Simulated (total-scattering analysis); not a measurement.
# Partial pair functions of glassy 95GeO₂–5Al₂O₃ (mol %)

Glassy 95GeO₂–5Al₂O₃ (mol %) at 300 K, in a periodic box of 602 atoms; classical molecular dynamics, Morse and Coulomb pair potential with partial charges (Pedone, Malavasi, Menziani, Cormack and Segre, J. Phys. Chem. B 110, 11780 (2006)). The density is 3.55 g/cm³. All curves are averages over 8.0 ps. How it was made: 602 atoms placed at random at 3.58 g/cm³, melted at 4000 K for 8 ps, cooled at 150 K/ps. So fast a quench leaves no time for crystals.

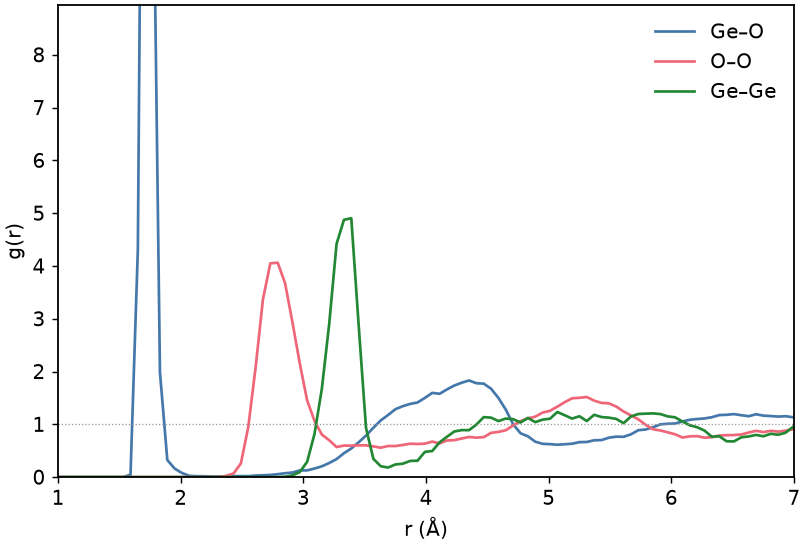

The first peak of Ge–O runs out of the frame, up to g = 23. Pairs with Al aren't drawn.

**How far apart are the nearest Ge–O neighbours?** 1.72 Å, where the Ge–O curve has its first maximum (its top lies above the frame).

**Up to what distance does the first shell of O around Ge reach?** To the first minimum, 2.22 Å.

**Each Ge has 4.02 O neighbours in that shell. The sample holds 30.6 % Ge and 66.1 % O atoms. How many Ge surround each O?** 4.02 × 30.6/66.1 = 1.86, since both counts are of the same pairs.

Unless a measurement is named, the values are calculated.

Cost of the run (LAMMPS, dynamics of 23947 steps in all, Al10Ge92O199, 602 atoms): 94 s of wall time on 1 thread of Arm Neoverse V1, shared host.
